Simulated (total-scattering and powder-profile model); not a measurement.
# When intensities mislead: texture in KNa₂NiO₂

KNa₂NiO₂, monoclinic, space group C2/m (No. 12), with a = 10.601 Å, b = 6.275 Å, c = 12.451 Å and β = 90.3° (computed by DFT). The lines were simulated for Cu Kα₁ radiation, once for crystallites that point in all directions alike and once for a sample with a preferred orientation. Lines that stand closer than their width are drawn as one, and each pattern is scaled to its own strongest.

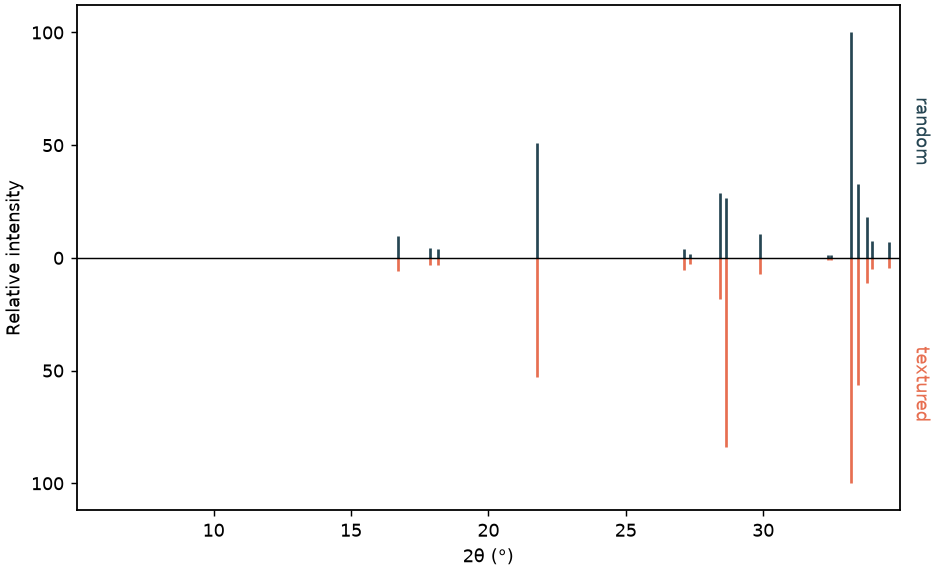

(004) at 28.7° changes most, from 27 % to 84 % of the strongest peak. The texture follows the March–Dollase function with parameter 0.7, under 1: crystallites lie mostly with (001) planes parallel to the sample's surface, as plates do, and reflections of planes near to them gain. All lines stay in place. Only the intensities mislead, for instance when they are used to find atomic positions or phase fractions. The structure is taken as given: this run doesn't tell whether it is the form that the compound takes at room conditions.
